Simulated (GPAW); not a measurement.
# GaN: ε₂ on two meshes of k-points

GaN, cubic, space group F4̄3m (No. 216), a = 4.507 Å. Two runs with PBE in GPAW differ in the mesh of k-points. The plot shows ε₂, with Lorentzian lines of 0.30 eV full width. The finer run also keeps more bands (25 against 18), which lie too high to show in the plot.

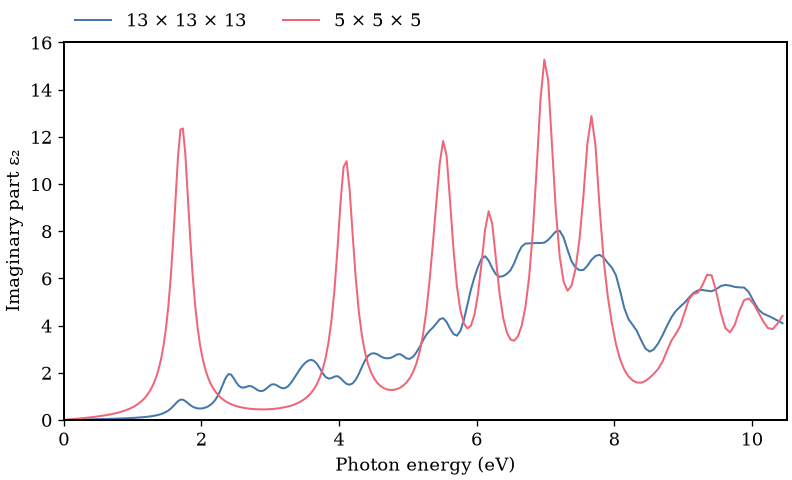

The two curves differ by up to 75 % of the tallest peak. The coarse mesh has peaks at 1.7, 4.1, 5.5 and 7.0 eV where the fine one gives less than two thirds of the height. With few points each transition shows as a line of its own, so such peaks belong largely to the sampling, not to the crystal. The finer curve still shows ripples too, so it isn't settled either.

Values given without a source come from calculations.

Measured cost of this study's runs, whether or not they are used above (GPAW, PBE, GaN, 2 atoms, cutoff 500 eV), all on 1 thread of Arm Neoverse V1, shared host:

| run | k-mesh | local-field cutoff | wall time |
| --- | --- | --- | --- |
| SCF | 9×9×9 | – | 5.3 s |
| states at fixed density | 13×13×13 | – | 31 s |
| dielectric function | 13×13×13 | 60 eV | 4.8 s |
| states at fixed density | 5×5×5 | – | 3.5 s |
| dielectric function | 5×5×5 | 60 eV | 2 s |

Each time is that of one step. Some steps read the files of earlier runs, which need not all be listed here.
